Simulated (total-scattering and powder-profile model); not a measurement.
# Peak widths in the powder pattern of MoSe₂: size and strain

MoSe₂ (space group P6₃/mmc, No. 194), with a = 3.288 Å and c = 12.900 Å. The lines were simulated for X-rays of 0.4959 Å with everything equal but the crystallites: large ones, ones of 50 nm and 8 nm, and ones with a microstrain of 0.2 %. The left panel shows the shape that the simulation gives one line, without its neighbours; the right one shows the widths of all lines.

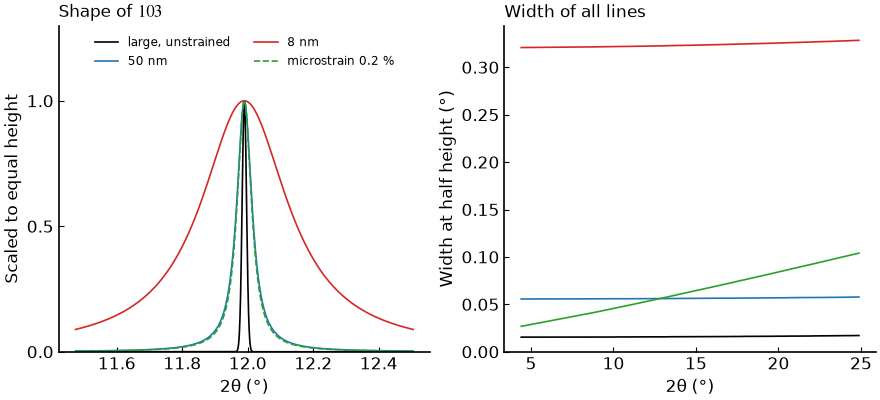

(103) at 12.0° is 0.016° wide for large, unstrained crystallites, which is the instrument's share, and 0.322° for crystallites of 8 nm. Scherrer's formula D = 0.9λ/(β cos θ), with the difference of 0.307° as β, gives 8.4 nm, close to the 8 nm put in. Microstrain, a spread of the lattice constants, broadens lines by 4ε tan θ and so acts most at high angles (0.027° to 0.104° wide over this range at 0.2 %), while the size broadens them by 1/cos θ, nearly evenly at low angles. That difference tells the two apart.
